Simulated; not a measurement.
# Mn$_{3}$Si: single-point calculation

System: Mn$_{3}$Si (4 atoms in the cell).
Method: DFT PBEsol, scalar-relativistic, plane waves, PAW, spin-polarised.

The structure derives from an entry of the Crystallography Open Database. It belongs to a series of runs on one base structure; here: ferrimagnetic in the cell, signs +--. Figures and captions count atoms from 1; the log counts them from 0 in places.

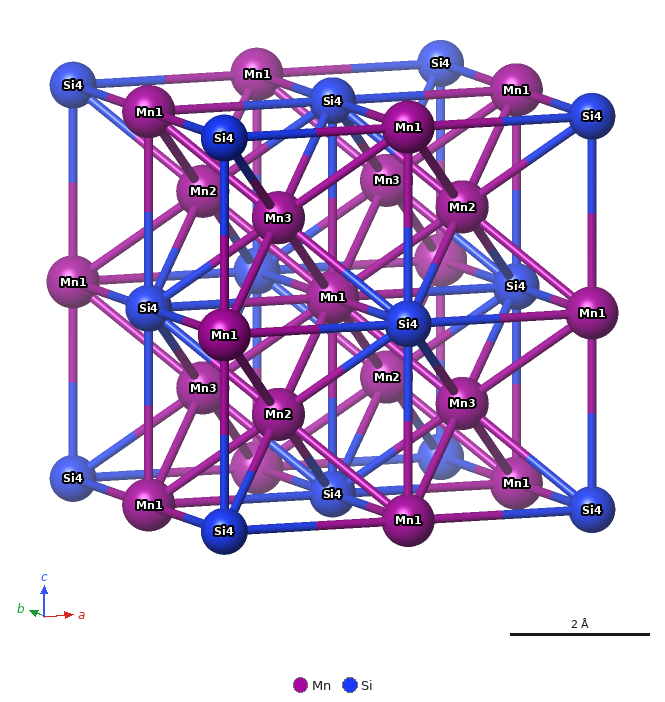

*The structure (ball-and-stick view of the cell 4 times as large as that of the calculation, set on its symmetry axes, seen slightly off an axis; atoms are numbered from 1 in the order of the input).*

The input
```yaml
crystal:
  lattice:
    - [0.0, 2.8609998623, 2.8609998623]
    - [2.8609998623, 0.0, 2.8609998623]
    - [2.8609998623, 2.8609998623, 0.0]
  atoms:
    - { symbol: Mn, position: [0.5, 0.5, 0.5], spin: 3.5 }
    - { symbol: Mn, position: [0.25, 0.25, 0.25], spin: -3.5 }
    - { symbol: Mn, position: [0.75, 0.75, 0.75], spin: -3.5 }
    - { symbol: Si, position: [0.0, 0.0, 0.0] }
basis:
  ecutwfc: 420
  ecutrho_ratio: 4
kpoints:
  mp_grid: { grid: [10, 10, 10] }
hamiltonian:
  xc: pbesol
scf:
  occupations: { method: gaussian, width: 0.05 }
output:
  forces: true
  stress: true
  eigenvalues: true
  populations: true
  write_density: true
  write_potential: true
  elf: true
  volumetric_format: npy
magnetization:
  spin_polarized: true
```

Launched with:
```bash
dft run input.yaml --threads 4 --pin off --max-ram 9216MiB --backend cpu --events-out ev --progress --plain --runs-dir out
```

The program's output
```
Engine: dft, x86_64-unknown-linux-gnu
Pseudopotentials: kind: paw
Pseudopotential: Mn, paw, valence charge 15, recommended cutoff 420 eV (normal), Mn.paw
Pseudopotential: Si, paw, valence charge 4, recommended cutoff 420 eV (normal), Si.paw
Functional definition: PBEsol
  exchange = pbesol_x
  correlation = pbesol_c
Crystal: 4 atoms, lattice volume = 46.836 Å³
Basis set: ecut = 420 eV, 941 PW (Γ), exchange–correlation on 60×60×60 points (8 copies of the dense FFT grid, shifted against one another)
Bands: 36, of which v1, the nominal top of the filled ones, is band 25 counted from 1 (24 counted from 0)
Symmetry: 48 space group operations
Space group: Fm-3m (ITA 225), of the structure as read, at distance tolerance 3.6e-5 Å
Magnetic group: BNS 225.116 (UNI 1618), of the structure as read, at distance tolerance 3.6e-5 Å
k-points: 47 of 1000
Non-local potential: Mn, projectors of the file, l = 0: 3, l = 1: 2, l = 2: 3, l = 3: 1
Non-local potential: Si, projectors of the file, l = 0: 2, l = 1: 2, l = 2: 2
PAW form: soft (Blöchl's): semilocal exchange-correlation on the pseudo side does not see the compensation charge
PAW frozen core: Mn, regenerated for the run's functional, and the local potential with it (the file was generated under x = pbe(κ = 0.804, μ = 0.2195149727645171), c = pbe(β = 0.06672455060314922))
PAW frozen core: Si, regenerated for the run's functional, and the local potential with it (the file was generated under x = pbe(κ = 0.804, μ = 0.2195149727645171), c = pbe(β = 0.06672455060314922))
PAW one-centre angular grid: Mn, 590 points (default); XC on 64 Gauss nodes
PAW one-centre angular grid: Si, 110 points (default); XC on 64 Gauss nodes
Initial density: superposition of atomic densities (chi_scale 0.1, normalization cell)
Starting moments: Σ|m| = 10.5 μB on 3 of 4 sites
Initial wavefunctions: pseudopotential atomic-orbital guess
Functional: x = pbesol(κ = 0.804, μ = 0.12345679012345678), c = pbesol(β = 0.046)
SCF iter   1: F=—  HF=-12232.179707 eV  |F-HF|=—  |Δ(HF+E_count)|=         —  Δρ=2.50e-1 (↑1.60e-1 ↓2.50e-1)  dr2=6.43e0  dr2_m=1.68e1  M=0.996 μB ∫|m|=4.151 μB  β_m=0.30  ethr=3.10e-3  ⟨swp⟩=5.2  Hψ=12017  notcnv=0  defer=4
Mixer restart at iter 1: flushing history
preconditioner: auto → Kerker (q_TF=auto, 2.749 Å⁻¹)  [metal: Δε(μ)=0.022 eV  Ē_g=7.368 eV  σ=0.050 eV  W_gap=0.25  n_scr=14 (ndim 8)  ℏωp=27.1 eV  f_vac=0.000  D(μ)=2.61/eV (n_scr^D=26)]
spin=Collinear: Kerker preconditioning applied to the charge; magnetization (m = ρ↑ − ρ↓) channel mixes plain (no charge-response kernel on spin).
SCF iter   2: F=—  HF=-12227.639776 eV  |F-HF|=—  |Δ(HF+E_count)|=    4.54e0  Δρ=1.33e-1 (↑1.12e-1 ↓1.33e-1)  dr2=5.38e-1  dr2_m=6.30e0  M=1.000 μB ∫|m|=4.853 μB  β_m=0.48  ethr=3.10e-3  ⟨swp⟩=3.3  Hψ=6564  notcnv=0  defer=463
SCF iter   3: F=—  HF=-12228.604528 eV  |F-HF|=—  |Δ(HF+E_count)|=   9.65e-1  Δρ=4.61e-2 (↑4.61e-2 ↓4.17e-2)  dr2=1.43e-1  dr2_m=8.08e-1  M=1.000 μB ∫|m|=4.766 μB  β_m=0.60  ethr=1.10e-3  ⟨swp⟩=2.6  Hψ=5083  notcnv=0  defer=463
SCF iter   4: F=—  HF=-12229.095558 eV  |F-HF|=—  |Δ(HF+E_count)|=   4.91e-1  Δρ=8.52e-3 (↑8.09e-3 ↓8.52e-3)  dr2=1.27e-1  dr2_m=1.07e-2  M=1.005 μB ∫|m|=4.620 μB  β_m=0.80  ethr=2.91e-4  ⟨swp⟩=2.8  Hψ=6087  notcnv=0  defer=465
SCF iter   5: F=—  HF=-12229.057374 eV  |F-HF|=—  |Δ(HF+E_count)|=   3.82e-2  Δρ=6.12e-3 (↑6.12e-3 ↓3.75e-3)  dr2=2.38e-2  dr2_m=1.63e-3  M=1.006 μB ∫|m|=4.476 μB  β_m=0.78  ethr=2.60e-4  ⟨swp⟩=2.5  Hψ=5274  notcnv=0  defer=465
SCF iter   6: F=—  HF=-12229.060626 eV  |F-HF|=—  |Δ(HF+E_count)|=   3.25e-3  Δρ=3.02e-3 (↑2.40e-3 ↓3.02e-3)  dr2=9.90e-3  dr2_m=7.03e-5  M=1.006 μB ∫|m|=4.518 μB  β_m=0.79  ethr=4.87e-5  ⟨swp⟩=2.1  Hψ=6046  notcnv=0  defer=458
SCF iter   7: F=—  HF=-12229.061344 eV  |F-HF|=—  |Δ(HF+E_count)|=   7.18e-4  Δρ=1.05e-3 (↑1.05e-3 ↓8.28e-4)  dr2=5.64e-4  dr2_m=2.77e-4  M=1.005 μB ∫|m|=4.534 μB  β_m=0.72  ethr=2.02e-5  ⟨swp⟩=2.2  Hψ=5130  notcnv=0  defer=458
SCF iter   8: F=—  HF=-12229.061210 eV  |F-HF|=—  |Δ(HF+E_count)|=   1.34e-4  Δρ=4.31e-4 (↑4.31e-4 ↓3.38e-4)  dr2=2.42e-5  dr2_m=5.64e-5  M=1.006 μB ∫|m|=4.525 μB  β_m=0.86  ethr=1.15e-6  ⟨swp⟩=2.0  Hψ=4428  notcnv=0  defer=458
SCF iter   9: F=—  HF=-12229.061207 eV  |F-HF|=—  |Δ(HF+E_count)|=   2.26e-6  Δρ=1.53e-4 (↑1.53e-4 ↓3.33e-5)  dr2=1.15e-5  dr2_m=2.09e-6  M=1.006 μB ∫|m|=4.524 μB  β_m=0.93  ethr=4.94e-8  ⟨swp⟩=2.0  Hψ=5172  notcnv=0  defer=458
SCF iter  10: F=—  HF=-12229.061208 eV  |F-HF|=—  |Δ(HF+E_count)|=   7.30e-7  Δρ=4.01e-5 (↑4.01e-5 ↓1.44e-5)  dr2=1.19e-6  dr2_m=1.41e-7  M=1.006 μB ∫|m|=4.524 μB  β_m=0.95  ethr=2.35e-8  ⟨swp⟩=2.3  Hψ=4215  notcnv=0  defer=458
SCF iter  11: F=—  HF=-12229.061208 eV  |F-HF|=—  |Δ(HF+E_count)|=   2.22e-7  Δρ=1.18e-5 (↑1.18e-5 ↓1.11e-5)  dr2=1.97e-7  dr2_m=8.73e-10  M=1.006 μB ∫|m|=4.524 μB  β_m=0.98  ethr=2.42e-9  ⟨swp⟩=2.1  Hψ=4715  notcnv=0  defer=458
SCF iter  12: F=—  HF=-12229.061208 eV  |F-HF|=—  |Δ(HF+E_count)|=   4.14e-8  Δρ=7.07e-6 (↑3.99e-6 ↓7.07e-6)  dr2=5.36e-8  dr2_m=1.11e-9  M=1.006 μB ∫|m|=4.524 μB  β_m=0.99  ethr=4.02e-10  ⟨swp⟩=1.8  Hψ=3816  notcnv=0  defer=458
SCF iter  13: F=-12229.061208 eV  HF=-12229.061208 eV  |F-HF|=7.57e-9  |Δ(HF+E_count)|=  7.66e-10  Δρ=2.38e-6 (↑1.55e-6 ↓2.38e-6)  dr2=7.90e-9  dr2_m=7.83e-11  M=1.006 μB ∫|m|=4.524 μB  ethr=1.09e-10  ⟨swp⟩=10.2  Hψ=20960  notcnv=0
SCF 1 converged in 13 iterations: F = -12229.061208 eV  dr2 = 7.90e-9
  greatest PAW one-centre occupation: 1.001 electrons in one spin orbital (limit 2), on the Mn atom at site 0 (counted from 0), in its partial waves of l = 1
```

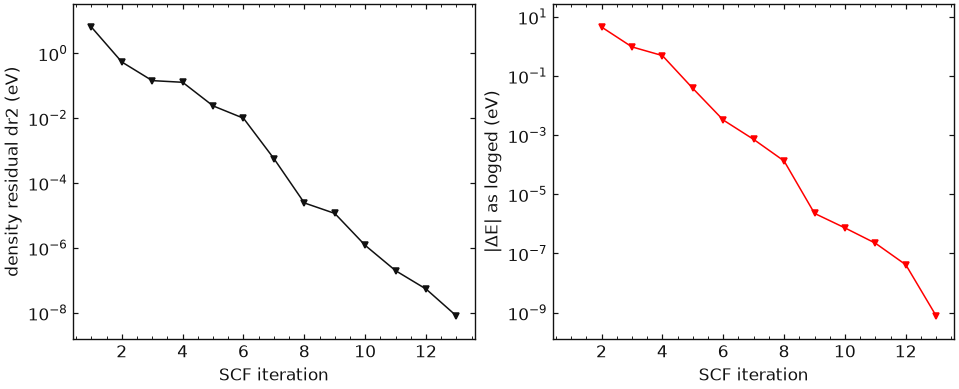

*Convergence of the self-consistent field: density residual dr2 and size of the energy change against the SCF iteration.*

The residual falls at every step.

```
SCF converged after 13 iterations
Magnetization: 1.0056 μB (25.0028 up, 23.9972 down)
Absolute magnetization: 4.5240 μB (∫|ρ↑−ρ↓|, with the PAW one-centre terms)
Spin contamination: 1.4213 ħ² per cell (⟨S²⟩ above its minimum at these occupations)
Per-site moments (μB) at R_I (Å): [(2.571694768488854, 1.0220506564024272), (-0.8270407174894963, 1.0220506564024272), (-0.8270407174894961, 1.0220506564024272), (0.039730525721043436, 1.0220506564024272)]
Free energy (F): -12229.061208 eV
Harris-Foulkes:  -12229.061208 eV  (|F-HF|=7.57e-9)
Internal energy: -12229.058463 eV  (E = F + TS)
E sigma→0 (E₀):  -12229.059836 eV
Entropy (-TS):   -0.002745 eV (-0.686 meV/atom)
Fermi energy:    17.109693 eV
--- Per-component energies (eV) ---
  E_band       = -564.824732
  E_kinetic    = 966.890351
  E_local      = -5741.126302  (includes V_loc(G=0)·N_el)
  E_nonlocal   = 747.103413
  E_hartree    = 2421.238104
  E_xc         = -399.026604
  E_vxc        = -489.764155  (∫ρ·V_xc dr)
  E_paw        = -4306.410198  (= ΣΔE_a)
  E_vpaw       = -890.406393  (= ΣTr[D̂ρ^β])
  E_aug_tail   = -0.000022  (compensation charges beyond the density's cutoff)
  E_ewald      = -5918.267717
  E_core_change = 0.540512  (= ΣΔE_core)
  E_smearing   = -0.002745  (= −TS)
  E_closure    = -0.000000  (closes the sum)
  Σ components = -12229.061208   (vs F -12229.061208, Δ=0.00e0)
--- Forces (eV/Å), atoms counted from 1 ---
  atom   1  Mn     0.00000000    -0.00000000     0.00000000
  atom   2  Mn     0.00000000    -0.00000000    -0.00000000
  atom   3  Mn    -0.00000000    -0.00000000     0.00000000
  atom   4  Si    -0.00000000     0.00000000     0.00000000
  max |Σ_I F_I| component: 4.63e-18 eV/Å
--- Stress (GPa, compression-positive) ---
      -15.810611       0.000000      -0.000000
       -0.000000     -15.810611      -0.000000
       -0.000000       0.000000     -15.810611
  P = ⅓ Tr σ = -15.8106 GPa (-158.106 kbar)
--- Band table (eV; the first three rows and the last of 94) ---
  k-point 0 ↑: bands = ["-63.1106", "-61.1445", "-61.1201", "-31.9952", "-31.9952", "-31.9952", "-30.0893", "-30.0893", "-30.0893", "-29.9930", "-29.9930", "-29.9930", "6.0519", "13.2306", "13.2306", "13.4920", "13.4920", "13.4920", "14.4965", "14.4965", "14.4965", "17.0150", "17.0150", "17.8858", "17.8858", "17.8858", "18.3955", "18.3955", "20.4979", "21.8441", "21.8441", "21.8441", "23.0377", "23.0377", "23.0377", "26.4734"]
  k-point 1 ↑: bands = ["-63.1104", "-61.1441", "-61.1207", "-31.9957", "-31.9957", "-31.9953", "-30.0867", "-30.0867", "-30.0854", "-29.9975", "-29.9950", "-29.9950", "6.1854", "13.0579", "13.0579", "13.2984", "13.7763", "13.7763", "14.4494", "14.4911", "14.4911", "16.9938", "16.9938", "17.7035", "17.7636", "17.7636", "18.3774", "18.3774", "20.5809", "21.6949", "21.7908", "21.7908", "22.8176", "23.0837", "23.0837", "26.2483"]
  k-point 2 ↑: bands = ["-63.1099", "-61.1427", "-61.1227", "-31.9971", "-31.9971", "-31.9954", "-30.0795", "-30.0795", "-30.0753", "-30.0092", "-30.0011", "-30.0011", "6.5731", "12.7528", "12.9015", "12.9015", "14.2218", "14.2218", "14.3277", "14.5069", "14.5069", "16.9313", "16.9313", "17.3778", "17.4858", "17.4858", "18.2708", "18.2708", "20.2285", "21.1452", "21.6934", "21.6934", "23.0312", "23.0312", "23.4871", "26.2255"]
  k-point 46 ↓: bands = ["-62.0185", "-62.0157", "-60.2635", "-30.9956", "-30.9699", "-30.9467", "-30.9081", "-30.8609", "-30.8581", "-29.1907", "-29.1817", "-29.1723", "8.7631", "11.6457", "12.2997", "13.2026", "14.1344", "15.0116", "15.0380", "15.3932", "15.5198", "15.7168", "16.1418", "16.4172", "18.0373", "18.1398", "18.2165", "18.2341", "18.3903", "18.7671", "18.8524", "23.2103", "24.5013", "25.2340", "25.9582", "29.1759"]
--- Löwdin populations: 4 sites ---
  site symbol       q [e]    m [muB]
     0     Mn     14.4949     2.7619
     1     Mn     14.7209    -0.9081
     2     Mn     14.7209    -0.9081
     3     Si      4.4888     0.0710
  spilling = 0.011724 (of n_electrons = 49.000000)
```

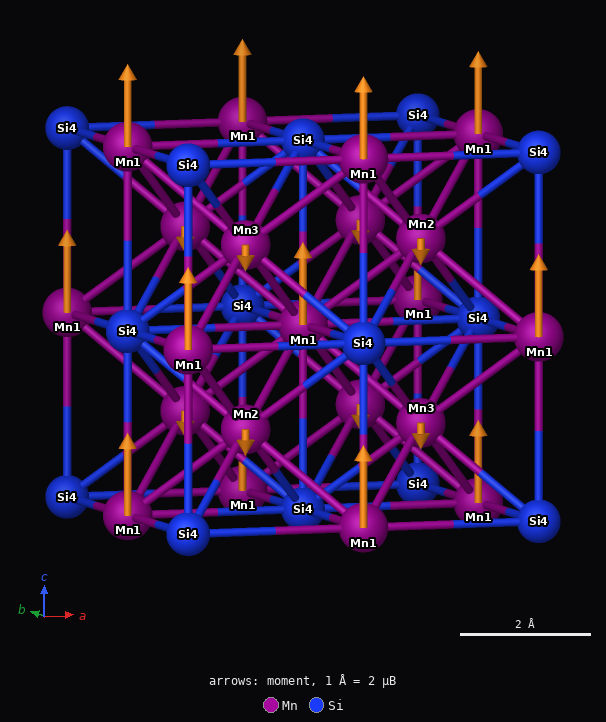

*Magnetic moments of the sites as orange arrows (ball-and-stick view of the cell 4 times as large as that of the calculation, set on its symmetry axes, seen slightly off an axis; atoms are numbered from 1 in the order of the input); small moments hardly show. The run is collinear, so the axis drawn is arbitrary.*

Site moments: Mn1 (2.57 μB); Mn2, Mn3 (−0.83 μB). They are counted near the atoms and needn't add up to the moment of the cell.

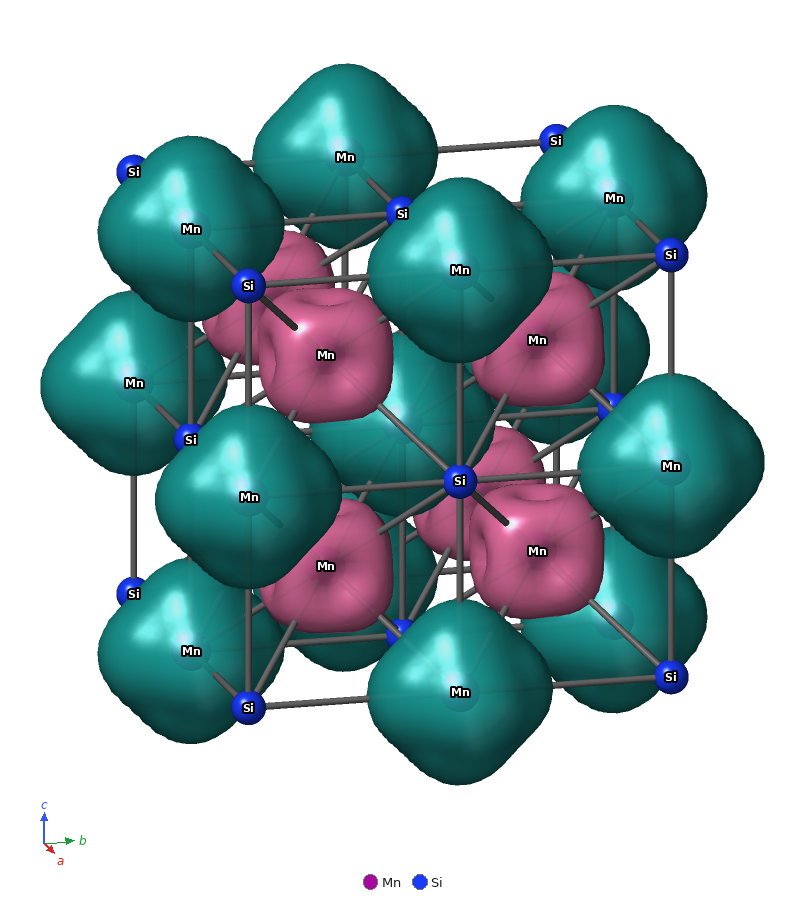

*Isosurfaces of the spin density at +0.05 (teal) and −0.05 e/Å³ (pink), seen slightly off an axis. Sticks mark near contacts. The outline is the cell set on symmetry axes of the magnetic structure.*

The spin density sits on Mn: +2.6 μB (×4) and −0.8 μB (×8) in one cell of 16 atoms: ferrimagnetic. The cell of the calculation (4 atoms) carries 1.0 μB net. The fields are those of the smooth PAW valence density.

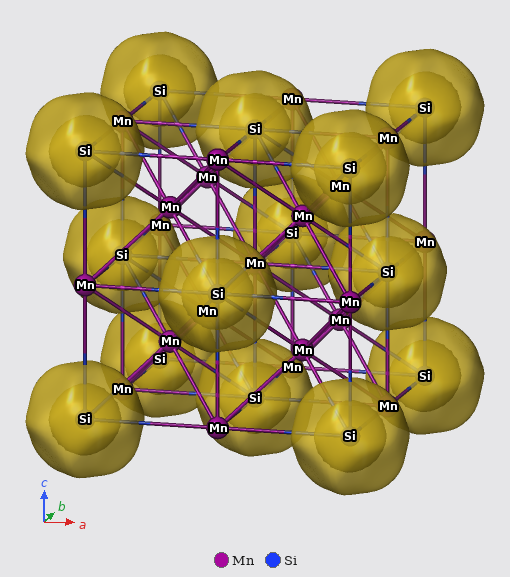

*Isosurface of the ELF at 0.55 (yellow), seen slightly off an axis. Core shells and regions of very low density are left out. Sticks mark near contacts. The outline is the cell set on symmetry axes of the magnetic structure.*

Along the contacts the grid gives the following. Mn–Mn (2.48 Å): the ELF is about 0.30 at the midpoint (no localised pair between them). Mn–Si (2.48 Å): the ELF is about 0.40 at the midpoint.

Results in brief

| quantity | value |
| --- | --- |
| outcome | converged |
| space group (tolerance 0.01 Å) | Fm-3m (225) |
| electrons treated | 49 |
| free energy | −12229.0612 eV |
| Fermi energy | 17.110 eV |
| gap on the k-point mesh | none (metallic) |
| net moment of the cell | 1.01 μB |
| integrated absolute moment | 4.52 μB |
| pressure | −15.81 GPa |
| largest force (length of the vector) | under 0.001 eV/Å |
| hardware | 4 threads of AMD EPYC (Zen 3), 189 GiB of memory available, shared host |
| wall time | 9.2 s (CPU time 28 s) |
| peak memory | 0.54 GiB |

Notes

The cell is under a tension of 15.8 GPa at this level, so it is not at its equilibrium volume.
